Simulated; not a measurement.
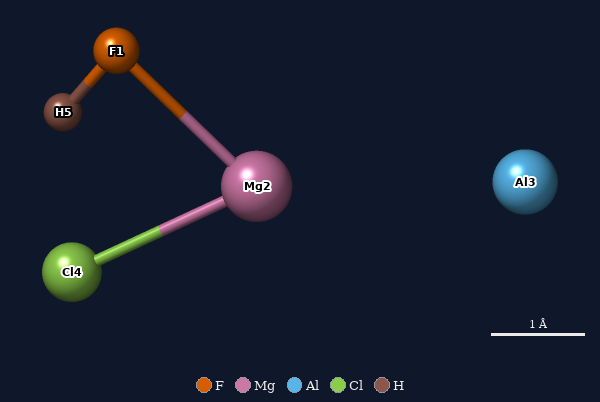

The structure as given in the input (ball-and-stick view, seen at a tilt; atoms are numbered from 1 in the order of the input). Sticks mark near contacts.

# Single-point calculation, with input and output: AlMgHClF

AlMgHClF, computed with RHF-CCSD(T), frozen core/def2-TZVPP.

The geometry comes from this level: PBE0-D4/def2-TZVP.

Input file:
```yaml
crystal:
  periodic: [false, false, false]
  atoms:
    - {symbol: F, position_ang: [1.267552, 0.801072, -0.112471]}
    - {symbol: Mg, position_ang: [-0.360975, -0.541876, 0.341586]}
    - {symbol: Al, position_ang: [-0.543172, -2.671610, 2.361141]}
    - {symbol: Cl, position_ang: [-1.156168, 0.784950, -1.408800]}
    - {symbol: H, position_ang: [0.629505, 1.123662, -0.778728]}
basis:
  gaussian: {orbitals: def2-TZVPP}
correlation: {method: ccsd_t}
```

Launch command:
```bash
dft run in.yaml --threads 2 --pin off --events-out ev --progress --plain --max-ram 4352MiB
```

What the program printed:
```
Functional definition: HF
  name "HF"
  cite "Fock, Z. Phys. 61, 126 (1930) doi:10.1007/BF01340294"
  parent pbe
  exchange = exact_x
  correlation = 0
1070 factors; integrals over basis functions are off by at most 7.5e-4 eV
mean field evaluation 1: about -27240.2316 eV, gradient 2.8e1 eV
mean field evaluation 2: about -27240.2962 eV, gradient 2.8e1 eV
mean field evaluation 4: about -27243.0041 eV, gradient 2.9e0 eV
mean field evaluation 8: about -27243.0899 eV, gradient 3.8e-1 eV
mean field evaluation 16: about -27243.0915 eV, gradient 1.5e-6 eV
mean field evaluation 32: about -27240.0028 eV, gradient 8.7e-2 eV
mean field evaluation 64: about -27239.9982 eV, gradient 7.3e-1 eV
mean field evaluation 96: about -27240.0030 eV, gradient 5.7e-4 eV
mean field -27243.09150278 eV, -1001.1651466964 hartree, gradient 1.5e-6 eV, S^2 0.000000; 2 other end points of the search recorded, 0 dependent functions left out; unrestricted orbitals would lower it
determinant -27243.09150278 eV, -1001.1651466964 hartree, with singles and doubles -27263.56837663 eV, -1001.9176579307 hartree
determinant -27240.00295410 eV, -1001.0516446259 hartree, with singles and doubles -27260.46665109 eV, -1001.8036716195 hartree
determinant -27239.80546615 eV, -1001.0443870776 hartree, with singles and doubles -27260.27440045 eV, -1001.7966065389 hartree
12 core orbitals not correlated, not the lowest: weight in the atoms' cores, before any rotation towards them, 1.000 or more for the frozen orbitals, at most 0.000 for the correlated occupied ones
reference -27243.09150278 eV, -1001.1651466964 hartree; 14, 14 occupied and 135, 135 virtual orbitals, 1070 factors
second order -19.31178188 eV of doubles, -0.00000000 eV of singles
cycle   1  -20.38506946 eV  change    -1.1e0 eV  update   2.6e-2
cycle   2  -20.41777173 eV  change   -3.3e-2 eV  update   5.5e-3
cycle   3  -20.41905144 eV  change   -1.3e-3 eV  update   2.6e-3
cycle   4  -20.42020876 eV  change   -1.2e-3 eV  update   1.0e-3
cycle   5  -20.42027413 eV  change   -6.5e-5 eV  update   4.8e-4
cycle   6  -20.42029041 eV  change   -1.6e-5 eV  update   2.1e-4
cycle   7  -20.42035523 eV  change   -6.5e-5 eV  update   1.0e-4
cycle   8  -20.42040271 eV  change   -4.7e-5 eV  update   4.8e-5
cycle   9  -20.42041330 eV  change   -1.1e-5 eV  update   2.2e-5
```

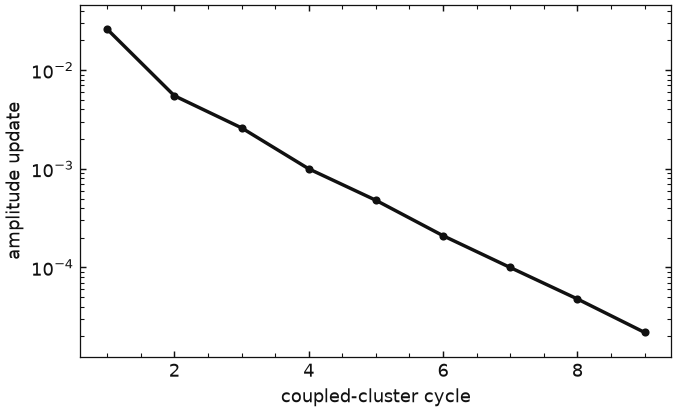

Convergence of the coupled-cluster equations: amplitude update against the coupled-cluster cycle. The residual falls at every step.

```
perturbative correction -0.58337804 eV, -0.0214387476 hartree
Total energy: -27264.09529412 eV, -1001.9370217915 hartree
```

Summary:

```json
{"quantity": "outcome", "value": "converged"}
{"quantity": "total energy", "value": "−27264.0953 eV"}
{"quantity": "mean-field energy", "value": "−27243.0915 eV"}
{"quantity": "CCSD correlation", "value": "−20.4204 eV"}
{"quantity": "(T) correction", "value": "−0.5834 eV"}
{"quantity": "T1 diagnostic", "value": "0.010"}
{"quantity": "SCF solution under orbital rotations", "value": "stable within restricted orbitals"}
{"quantity": "hardware", "value": "2 threads of Arm Neoverse V1, 23 GiB of memory available, shared host"}
{"quantity": "wall time", "value": "53 s (CPU time 1.7 min)"}
{"quantity": "peak memory", "value": "1.3 GiB"}
```
